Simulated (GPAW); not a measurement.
# X-ray absorption near the N K edge of Ti₃AlN with and without a core hole

Ti₃AlN, cubic, space group Pm3̄m (No. 221), with a = 4.117 Å. The nearest neighbours of the N atom in question are six Ti at 2.06 Å. GPAW gave the spectrum, with LDA and dipole transitions into the empty bands. Each line is drawn as a Gaussian of 0.9 eV full width that widens to 3.5 eV at 25 eV.

Both curves are for the same site and scaled to the same mean over the first 20 eV, so a change of the whole doesn't show. Each counts energy from its own Fermi level.

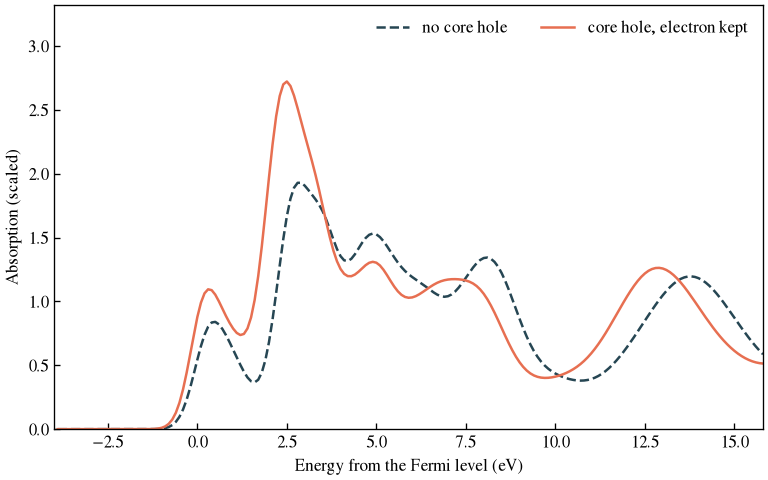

With the hole, the first 6 eV of the scaled curve hold 21 % more weight than without it. Point by point the curves differ by up to 51 % of the greatest height. A core hole attracts the excited electron and pulls the empty states of its atom down. A strong maximum moves from 2.9 to 2.5 eV and grows to 1.4 times its height. The cell is small for a core hole: its images are 7.1 Å away. The run says nothing on whether this crystal structure is the stable one.

Values given without a source come from calculations.

Measured cost of the runs behind these results (GPAW, LDA, Ti3AlN, cutoff 500 eV), all on 4 MPI ranks of Arm Neoverse V2, shared host:

| run | atoms | k-mesh | spectrum's k-mesh | empty bands | core hole | wall time |
| --- | --- | --- | --- | --- | --- | --- |
| SCF | 5 | 6×6×6 | – | – | – | 12 s |
| core-level spectrum | 5 | 8×8×8 | 8×8×8 | 60 | – | 42 s |
| core-level spectrum | 20 | 4×4×4 | 5×5×5 | 229 | XCH | 10 min |
